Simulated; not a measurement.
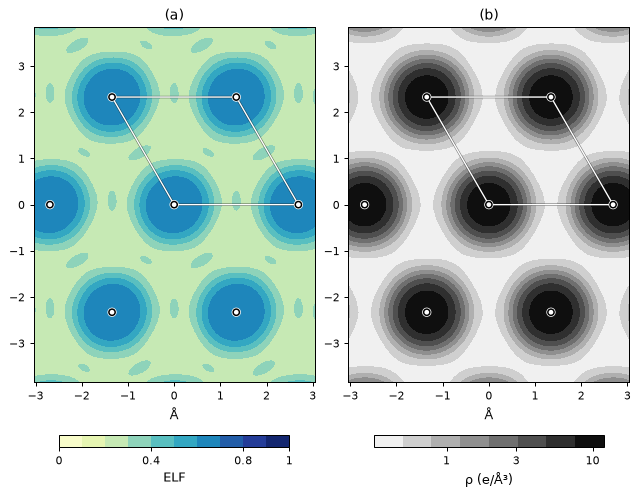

Figure. Pt. (a) ELF; (b) valence pseudo-density on the (010) plane of the conventional cell. Circles mark the nuclei in the plane (Pt).

Space group P2₁/m; a structure from a database of computed crystals, not necessarily the ambient phase; changed on purpose from its base cell (mode 1 frozen in at -0.097 Å, equal normal strain along x, y and z -0.0250); computed pressure about 23 GPa in this cell.

Level of theory: DFT PBE, scalar-relativistic, plane waves, PAW.

```
CELL_PARAMETERS angstrom
-2.68958 0.00000 0.00000
0.00000 0.00000 4.66185
1.34479 2.32924 0.00000
ATOMIC_POSITIONS crystal
Pt 0.70165 0.75000 0.33333
Pt 0.29835 0.25000 0.66667
```

> Interpret the plot.

- The section cuts through Pt sites.
- Pt–Pt (2.69 Å): ρ at the midpoint is about 0.44 e/Å³; the ELF is about 0.30 at the midpoint; no shared electron pair shows on this line.
- Between the atoms the lowest density in this plane is 0.32 e/Å³.
- The features right at Pt lie inside the PAW spheres, where the map follows smoothed inner orbitals and isn't to be read closely.

> Does the calculation give a band gap?

It is gapless in this calculation (a metal or semimetal).

Time and hardware: the PBE single point behind this (2 atoms in its input) took 32 s of wall time on one thread of Arm Neoverse V1. The command was `dft run input.yaml --threads 1 --pin off --max-ram 2048MiB --backend cpu --events-out ev --progress --plain --runs-dir out`. The host was shared, and the program was a development build.
